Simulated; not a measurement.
# CH₂Al (doublet): the correlation ladder, cc-pVDZ, part 2 of 2

Gaussian basis; cc-pVDZ, core rule «outside noble gas», up to 6 orbitals frozen. Earlier steps stand in the parts before.

## (8) CCSDT(Q) on UHF

in.yaml reads:

```yaml
crystal:
  periodic: [false, false, false]
  atoms:
    - {symbol: Al, position_ang: [0.000000, -0.107766, 0.567543]}
    - {symbol: C, position_ang: [0.000000, 0.196499, -1.243154]}
    - {symbol: H, position_ang: [0.000000, 0.856616, 1.824835]}
    - {symbol: H, position_ang: [0.000000, -0.313339, -2.203862]}
basis:
  gaussian: {orbitals: cc-pVDZ}
magnetization: {spin_polarized: true, initial_magnetization: 1}
correlation: {method: ccsdt_q, electrons: outside_noble_gas}
```

Run with:

```bash
$ dft run in.yaml --threads 1 --pin off --events-out ev --progress --plain --max-ram 4096MiB --backend cpu
```

The program printed, shortened:

```text
Functional definition: HF
  name "HF"
  cite "Fock, Z. Phys. 61, 126 (1930) doi:10.1007/BF01340294"
  parent pbe
[...]
770 factors; integrals over basis functions are off by at most 1.8e-7 eV
[...]
mean field -7641.82737092 eV, -280.8319760647 hartree, gradient 8.8e-7 eV, S^2 1.569812; 16 other end points of the search recorded, 0 dependent functions left out
determinant -7641.82737092 eV, -280.8319760647 hartree, with singles and doubles -7646.57167501 eV, -281.0063260242 hartree
determinant -7641.30345644 eV, -280.8127225627 hartree, with singles and doubles -7646.39671599 eV, -280.9998963986 hartree
determinant -7640.54495046 eV, -280.7848479822 hartree, with singles and doubles -7645.10408942 eV, -280.9523932483 hartree
determinant -7640.41501810 eV, -280.7800730560 hartree, with singles and doubles -7645.79598504 eV, -280.9778199434 hartree
determinant -7641.82737092 eV, -280.8319760647 hartree, with singles and doubles -7646.61667707 eV, -281.0079798193 hartree
determinant -7641.30345644 eV, -280.8127225627 hartree, with singles and doubles -7646.49741330 eV, -281.0035969566 hartree
determinant -7640.79114060 eV, -280.7938953027 hartree, with singles and doubles -7646.58093529 eV, -281.0066663333 hartree
determinant -7640.79114060 eV, -280.7938953027 hartree, with singles and doubles -7646.59371788 eV, -281.0071360846 hartree
6 core orbitals not correlated: weight in the atoms' cores, before any rotation towards them, 1.000 or more for the frozen orbitals, at most 0.000 for the correlated occupied ones
reference -7641.82737092 eV, -280.8319760647 hartree; 5, 4 occupied and 31, 32 virtual orbitals, 770 factors
second order -3.68856473 eV of doubles, -0.00000000 eV of singles
cycle   1  -4.28828114 eV  change   -6.0e-1 eV  update   8.0e-2
[...]
cycle  32  -5.09446757 eV  change   -2.6e-7 eV  update   1.4e-7
perturbative correction -0.02855806 eV, -0.0010494895 hartree
Total energy: -7646.95039656 eV, -281.0202437844 hartree
```

It took 20 s on 1 thread of AMD EPYC 7R13, shared host; peak memory 0.27 GiB.

From the report: ⟨S²⟩ of the determinant 1.570 (pure doublet: 0.75); correlation -5.1230 eV; T1 0.109; largest double amplitude 0.29. The determinant is far from a pure spin state, so its energy mixes those of several spin states (harmless only where they are near-degenerate, as at dissociation).

## (9) CCSDTQ on ROHF

in.yaml: that of step 8 with these lines changed.

```diff
@@ -9,3 +9,3 @@
   gaussian: {orbitals: cc-pVDZ}
-magnetization: {spin_polarized: true, initial_magnetization: 1}
-correlation: {method: ccsdt_q, electrons: outside_noble_gas}
+magnetization: {spin_polarized: false, initial_magnetization: 1}
+correlation: {method: ccsdtq, electrons: outside_noble_gas}
```

Run with:

```bash
$ dft run in.yaml --threads 2 --pin off --events-out ev --progress --plain --max-ram 24576MiB --backend cuda --devices 0, --max-vram 18GiB
```

The program printed, shortened:

```text
Functional definition: HF
  name "HF"
  cite "Fock, Z. Phys. 61, 126 (1930) doi:10.1007/BF01340294"
  parent pbe
[...]
770 factors; integrals over basis functions are off by at most 1.8e-7 eV
[...]
mean field -7640.72220452 eV, -280.7913619485 hartree, gradient 2.5e-6 eV, S^2 0.750000; 11 other end points of the search recorded, 0 dependent functions left out
[...]
determinant -7640.72220452 eV, -280.7913619485 hartree, with singles and doubles -7646.59040138 eV, -281.0070142056 hartree
determinant -7640.04100636 eV, -280.7663283778 hartree, with singles and doubles -7645.82885726 eV, -280.9790279753 hartree
determinant -7639.10713381 eV, -280.7320091947 hartree, with singles and doubles -7644.11226836 eV, -280.9159444968 hartree
determinant -7640.42512689 eV, -280.7804445470 hartree, with singles and doubles -7646.58573872 eV, -281.0068428561 hartree
determinant -7640.42512689 eV, -280.7804445470 hartree, with singles and doubles -7646.59188150 eV, -281.0070685992 hartree
determinant -7640.72220452 eV, -280.7913619485 hartree, with singles and doubles -7646.59844211 eV, -281.0073096968 hartree
unrestricted determinant -7641.82737092 eV, -280.8319760647 hartree, S^2 1.5698
6 core orbitals not correlated: weight in the atoms' cores, before any rotation towards them, 1.000 or more for the frozen orbitals, at most 0.000 for the correlated occupied ones
reference -7640.72220452 eV, -280.7913619485 hartree; 5, 4 occupied and 31, 32 virtual orbitals, 770 factors
second order -4.93089199 eV of doubles, -0.05582177 eV of singles
cycle   1  -5.46900704 eV  change   -4.8e-1 eV  update   1.1e-1
[...]
cycle  30  -6.22294677 eV  change    2.0e-7 eV  update   7.5e-7
Total energy: -7646.94515129 eV, -281.0200510244 hartree
```

Run time: 64 s. Hardware: 1 × H100 (card shared with other runs) with 2 threads of AMD EPYC 7R13, shared host; peak host memory 0.86 GiB.

From the report: correlation -6.2229 eV; T1 0.040; largest double amplitude 0.26.

## (10) CASSCF and MRCISD+Q, 9 electrons in 10 orbitals

in.yaml: that of step 9 with these lines changed.

```diff
@@ -10,2 +10,2 @@
 magnetization: {spin_polarized: false, initial_magnetization: 1}
-correlation: {method: ccsdtq, electrons: outside_noble_gas}
+correlation: {method: fic_mrcisd_q, electrons: outside_noble_gas, active_space: {window: {electrons: 9, orbitals: 10}, shells: [{species: Al, l: s, shell: 3}, {species: Al, l: p, shell: 3}, {species: C, l: s, shell: 2}, {species: C, l: p, shell: 2}, {species: H, l: s, shell: 1}]}}
```

Same command.

The program printed, shortened:

```text
Functional definition: HF
  name "HF"
  cite "Fock, Z. Phys. 61, 126 (1930) doi:10.1007/BF01340294"
  parent pbe
[...]
770 factors; integrals over basis functions are off by at most 1.8e-7 eV
[...]
mean field -7640.72220452 eV, -280.7913619485 hartree, gradient 2.5e-6 eV, S^2 0.750000; 11 other end points of the search recorded, 0 dependent functions left out
reference -7640.72220452 eV, -280.7913619485 hartree; 11, 10 occupied and 31, 32 virtual orbitals, 770 factors
state -7643.96177106 eV, -280.9104138231 hartree
contracted CI cycle   1: correlation 0.00000000 eV, 0.0000000000 hartree, residual 1.35e1 eV
contracted CI cycle   2: correlation -2.68912376 eV, -0.0988234754 hartree, residual 2.73e0 eV
contracted CI cycle   3: correlation -2.80184787 eV, -0.1029660100 hartree, residual 6.27e-1 eV
contracted CI cycle   4: correlation -2.80788281 eV, -0.1031877900 hartree, residual 1.70e-1 eV
contracted CI cycle   5: correlation -2.80829976 eV, -0.1032031125 hartree, residual 4.52e-2 eV
contracted CI cycle   6: correlation -2.80832908 eV, -0.1032041902 hartree, residual 1.26e-2 eV
contracted CI cycle   7: correlation -2.80833144 eV, -0.1032042767 hartree, residual 3.66e-3 eV
contracted CI cycle   8: correlation -2.80833164 eV, -0.1032042844 hartree, residual 1.06e-3 eV
state -7643.96177106 eV, -280.9104138231 hartree; corrected -7646.91986287 eV, -281.0191216920 hartree
Total energy: -7646.91986287 eV, -281.0191216920 hartree
Checks for a lower state left out: starts, orbital_swaps
```

Run time: 51 s. Hardware: 1 × H100 (card shared with other runs) with 2 threads of AMD EPYC 7R13, shared host; peak host memory 0.86 GiB.

From the report: 26,264 determinants; active occupations 1.98, 1.98, 1.96, 1.81, 0.99, 0.19, 0.03, 0.02, 0.02, 0.02.

## (11) CASSCF and NEVPT2, 9 electrons in 10 orbitals

in.yaml reads:

```yaml
crystal:
  periodic: [false, false, false]
  atoms:
    - {symbol: Al, position_ang: [0.000000, -0.107766, 0.567543]}
    - {symbol: C, position_ang: [0.000000, 0.196499, -1.243154]}
    - {symbol: H, position_ang: [0.000000, 0.856616, 1.824835]}
    - {symbol: H, position_ang: [0.000000, -0.313339, -2.203862]}
basis:
  gaussian: {orbitals: cc-pVDZ}
magnetization: {spin_polarized: false, initial_magnetization: 1}
correlation: {method: sc_nevpt2, electrons: outside_noble_gas, active_space: {window: {electrons: 9, orbitals: 10}, shells: [{species: Al, l: s, shell: 3}, {species: Al, l: p, shell: 3}, {species: C, l: s, shell: 2}, {species: C, l: p, shell: 2}, {species: H, l: s, shell: 1}]}}
```

Run with:

```bash
$ dft run in.yaml --threads 1 --pin off --events-out ev --progress --plain --max-ram 4096MiB --backend cpu
```

The program printed, shortened:

```text
Functional definition: HF
  name "HF"
  cite "Fock, Z. Phys. 61, 126 (1930) doi:10.1007/BF01340294"
  parent pbe
[...]
770 factors; integrals over basis functions are off by at most 1.8e-7 eV
[...]
mean field -7640.72220452 eV, -280.7913619485 hartree, gradient 2.5e-6 eV, S^2 0.750000; 11 other end points of the search recorded, 0 dependent functions left out
reference -7640.72220452 eV, -280.7913619485 hartree; 11, 10 occupied and 31, 32 virtual orbitals, 770 factors
state -7643.96177106 eV, -280.9104138231 hartree
state -7643.96177106 eV, -280.9104138231 hartree; corrected -7646.16392125 eV, -280.9913413499 hartree
Total energy: -7646.16392125 eV, -280.9913413499 hartree
Checks for a lower state left out: starts, orbital_swaps
```

It took 6.5 s on 1 thread of AMD EPYC 7R13, shared host.

From the report: 26,264 determinants; active occupations 1.98, 1.98, 1.96, 1.81, 0.99, 0.19, 0.03, 0.02, 0.02, 0.02.

## (12) Natural occupations

Natural occupations of the CASSCF valence state about the gap (report; correlated orbitals 1 to 10): 1.979, 1.975, 1.965, 1.810, 0.986, 0.192, 0.032, 0.023, 0.022, 0.017. The count of effectively unpaired electrons, Σ n²(2 − n)², is 1.26; a single determinant of this spin has 1.

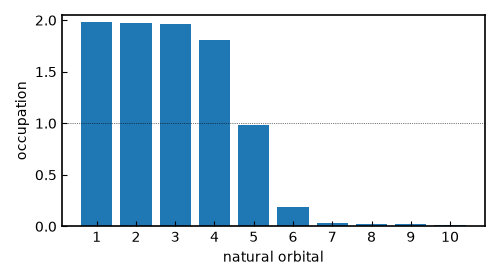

Natural occupations of the CASSCF valence state.

## (13) Misses and costs

The yardstick is RCCSDTQ, where the cluster series has nearly closed. Rows without a time come out of other runs: HF, MP2 and CCSD of CCSD(T), CCSDT of CCSDT(Q), CASSCF and MRCISD of the multireference runs. The times of RCCSD(T), UCCSD(T) include forces.

```csv
method,energy from the lowest RHF (meV),from RCCSDTQ (meV),time
RHF,0.0,+6223.0,
UHF,-1105.2,+5117.8,
RMP2,-4986.7,+1236.3,
UMP2,-4793.7,+1429.3,
CISD,-5378.6,+844.4,1.4 s
RCCSD,-5876.2,+346.8,
UCCSD,-5894.5,+328.5,
RCCSD(T),-6152.0,+71.0,4.7 s
UCCSD(T),-6085.7,+137.3,6.5 s
BCCD(T),-6135.8,+87.2,4.1 s
RCCSDT,-6196.7,+26.3,
UCCSDT,-6199.7,+23.3,
RCCSDT(Q),-6224.6,-1.6,18 s
UCCSDT(Q),-6228.2,-5.2,20 s
RCCSDTQ,-6223.0,0,64 s (GPU)
CASSCF valence,-3239.6,+2983.4,
NEVPT2 valence,-5441.8,+781.2,6.5 s
MRCISD valence,-6048.0,+175.0,
MRCISD+Q valence,-6197.7,+25.3,51 s (GPU)
```

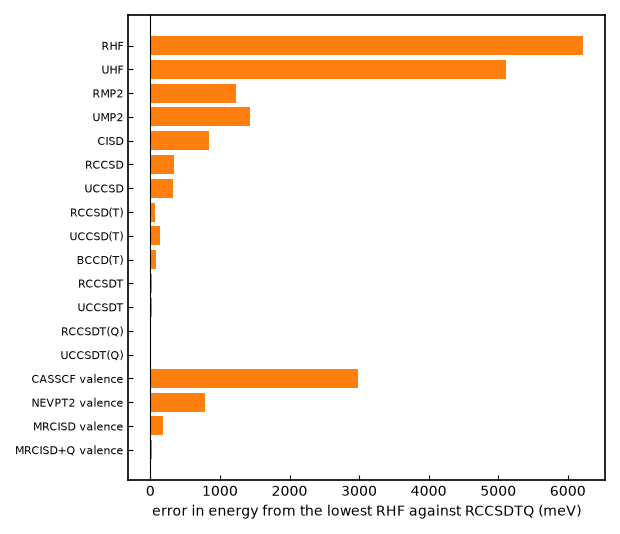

Error of each method against RCCSDTQ.

Some runs used a GPU and others CPU threads alone; cost is compared among the CPU runs only.

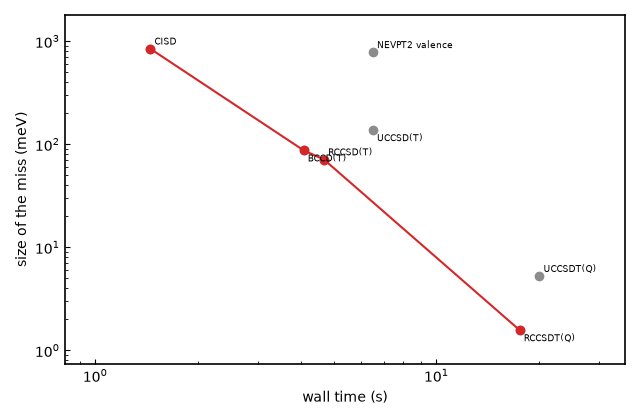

Miss against cost. Red marks the levels that no quicker level drawn beats. Times are from a shared host.

With the free atoms at the same levels and basis (separate runs), the atomisation energy is 9.230 eV at RCCSDTQ, 9.179 eV at RCCSD(T), 9.111 eV at UCCSD(T), 6.538 eV at RHF.

## (14) Outcome

The summary covers parts 1 to 2.

```
                         quantity                                                   value
     RCCSDTQ below the RHF energy                                              -6.2230 eV
                RMP2 from RCCSDTQ                                             +1236.3 meV
                UMP2 from RCCSDTQ                                             +1429.3 meV
               RCCSD from RCCSDTQ                                              +346.8 meV
            RCCSD(T) from RCCSDTQ                                               +71.0 meV
            UCCSD(T) from RCCSDTQ                                              +137.3 meV
           RCCSDT(Q) from RCCSDTQ                                                -1.6 meV
           UCCSDT(Q) from RCCSDTQ                                                -5.2 meV
      NEVPT2 valence from RCCSDTQ                                              +781.2 meV
    MRCISD+Q valence from RCCSDTQ                                               +25.3 meV
levels within 1 kcal/mol (43 meV)  RCCSDT, UCCSDT, RCCSDT(Q), UCCSDT(Q), MRCISD+Q valence
                    T1 diagnostic                                                   0.043
   effectively unpaired electrons                                                    1.26
```

What this shows: RCCSD(T) lands +71.0 meV from the yardstick (1.1 % of the correlation energy). CCSD(T) misses by +71.0 meV on the restricted determinant and by +137.3 meV on the unrestricted one; the two need not hold the same state or core. The occupations show some static correlation. Of the multireference levels listed MRCISD+Q valence comes nearest in total energy (+25.3 meV), which doesn't show that its space is the better one. These misses are within one basis, not against nature; the frozen cores of restricted and unrestricted runs differ, which can shift their rows.

For cost: RCCSDT(Q) gets within 1.6 meV in 18 s; the quickest level in the cost chart, CISD, takes 1.4 s and misses by 844.4 meV.
